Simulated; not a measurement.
# CH2B (quartet): trial inputs and their diagnosis at scale of all distances = 2.016

2 inputs are run for CH2B (quartet) as typed; the log has to tell whether the result can be used and what must change.

The runs use an electronic-structure code, Gaussian basis; the settings change from run to run.

15 further runs of the same task are left out: 13 that didn't finish, 2 set aside as unsound or not needed. Runs told in other sessions of the task aren't counted.

## (1) What is computed

The geometry derives from a PBE0/def2-TZVP stationary point (not a proven minimum). All distances are scaled together.

4 atoms, charge 0, spin multiplicity 4.

Atoms are counted from 1 here; the program's logs count them from 0.

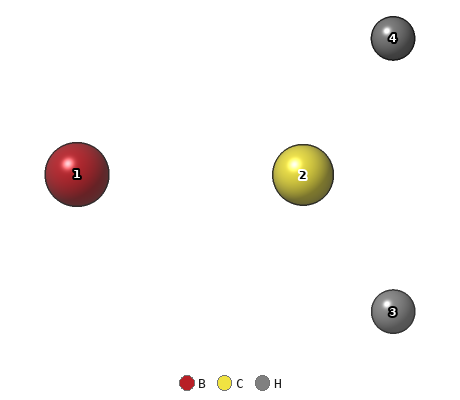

The structure; boron red, carbon yellow, hydrogen grey; atoms are numbered from 1 in the order of the file.

## (2) Attempt 1

Contents of in.yaml:

```yaml
crystal:
  periodic: [false, false, false]
  atoms:
    - {symbol: B, position_ang: [0.000000, 0.000000, 1.812047]}
    - {symbol: C, position_ang: [0.000000, 0.000000, -1.222852]}
    - {symbol: H, position_ang: [0.000000, -1.840011, -2.432055]}
    - {symbol: H, position_ang: [0.000000, 1.840011, -2.432055]}
basis:
  gaussian: {orbitals: 6-31G}
magnetization: {spin_polarized: false, initial_magnetization: 3}
correlation: {method: sc_nevpt2, electrons: outside_noble_gas, active_space: {window: {electrons: 5, orbitals: 5}, places: [1, 2]}}
scf: {lower_state_search: full}
```

The run is started by

```console
dft run in.yaml --threads 1 --pin off --events-out ev --progress --plain --max-ram 2393MiB
```

Standard output:

```text
Error: invalid value for `correlation.active_space`: name one of window, places and ras
```

Run time: 0.03 s. Hardware: 1 thread of Arm Neoverse V1, shared host.

What is wrong: The run was refused. The active space is defined twice. Cure: keep one definition.

## (3) Attempt 2

Contents of in.yaml:

```yaml
crystal:
  periodic: [false, false, false]
  atoms:
    - {symbol: B, position_ang: [0.000000, 0.000000, 1.812047]}
    - {symbol: C, position_ang: [0.000000, 0.000000, -1.222852]}
    - {symbol: H, position_ang: [0.000000, -1.840011, -2.432055]}
    - {symbol: H, position_ang: [0.000000, 1.840011, -2.432055]}
basis:
  gaussian: {orbitals: 6-31G}
magnetization: {spin_polarized: false, initial_magnetization: 3}
hamiltonian: {pseudopotentials: {relativity: none}}
correlation: {method: ccsd_t, frozen_orbitals: {B: 0}}
scf: {lower_state_search: full}
```

Same command.

Standard output:

```text
Functional definition: HF
  name "HF"
  cite "Fock, Z. Phys. 61, 126 (1930) doi:10.1007/BF01340294"
  parent pbe
  exchange = exact_x
  correlation = 0
Error: "frozen_orbitals" has no count for C
```

It took 0.03 s on 1 thread of Arm Neoverse V1, shared host.

What is wrong: The run was refused. The frozen-orbital counts are incomplete or too large. Fix: leave frozen_orbitals out, or give each element a count that its core has.

## (4) How the runs ended

| attempt | level | ended | cause | time |
| --- | --- | --- | --- | --- |
| 1 | NEVPT2(5,5)/6-31G | refused | the active space is defined twice | 0.03 s |
| 2 | CCSD(T) on ROHF/6-31G | refused | the frozen-orbital counts are incomplete or too large | 0.03 s |

2 refused.
